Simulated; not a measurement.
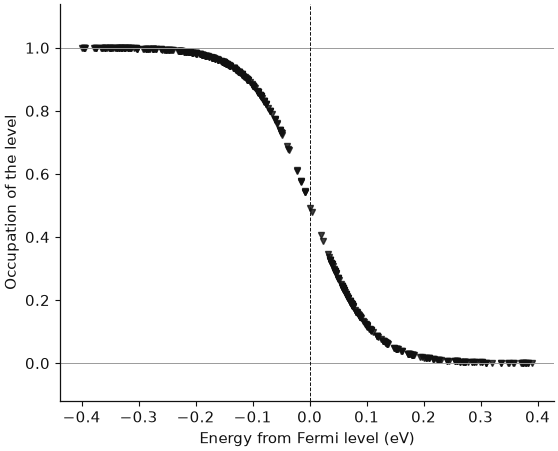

Occupations of the one-electron levels of the k mesh against their energy, from a run on MnSb, space group Fm-3m (No. 225), 4 atoms in the cell, with the program.

Name the smearing function and its width.

Answer. Fermi-Dirac smearing with a width of 0.05 eV. The occupations stay between 0 and 1 and have long exponential tails; the slope at the Fermi level is 1/(4 × width).

Cost: the run behind this (4 atoms in its input) took 17 s on one thread of Arm Neoverse V2. The host was shared, and the program was a development build.
